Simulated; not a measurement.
# Magnetic order in a calculation of EuAl₄RhSi₂

EuAl₄RhSi₂, tetragonal, space group P4/mmm (No. 123). Collinear spins, PBEsol+U. Red arrows stand for moments up, blue ones for moments down; the arrows' direction in space is only a way to draw them. Other atoms are drawn small. Thin lines mark a cell that repeats in the calculation.

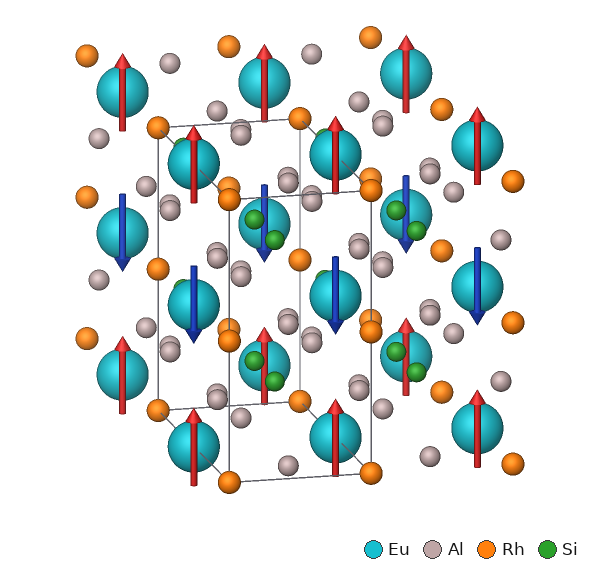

The Eu atoms carry 6.89 μB each, as the program attributes them to the atoms. Counted once each, as many moments point up as down, so the order is antiferromagnetic; the picture shows some atoms more than once. Seen from any one Eu atom, of the 4 Eu at 4.18 Å, 2 are parallel and 2 antiparallel; all four Eu at 5.91 Å are antiparallel. One run doesn't tell whether another order has a lower energy.

Cost of the run (SCF, PBEsol+U, spin-polarised, EuAl4Si2Rh, 16 atoms, k-mesh 8×4×4, cutoff 420 eV): 5.8 s of wall time on 8 threads of AMD EPYC 9B45 (Zen 5), shared host.
